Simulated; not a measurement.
# SnO monolayer compressed by 1 %: X-ray emission and the states behind it

SnO monolayer compressed by 1 %, a = 3.761 Å in the plane. Calculated with the PBEsol functional (a plane-wave cutoff of 420 eV and 8 × 8 × 1 k-points). Each emission line was made from the density of states around the emitting atom, broadened by 0.8 eV (Gaussian, full width), by the core hole's lifetime and by 0.05 eV more for each eV of depth, for the lifetime of the hole that is left in the band, without transition matrix elements; energies count from the valence-band top, not from the core level.

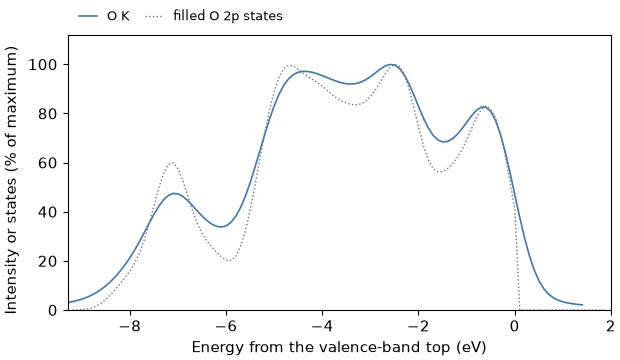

Maxima of at least 15 % of a line's height: O K at −7.1 eV (48 %), −4.4 eV (97 %), −2.6 eV (100 %) and −0.7 eV (83 %). Each line shows only some of the states around its own atom: O K the p states of O.

Run time: 9.6 s on 4 threads of Arm Neoverse V2, shared host (SCF, states at listed k-points and DOS, PBEsol, SnO, 4 atoms, k-mesh 8×8×1, cutoff 420 eV).
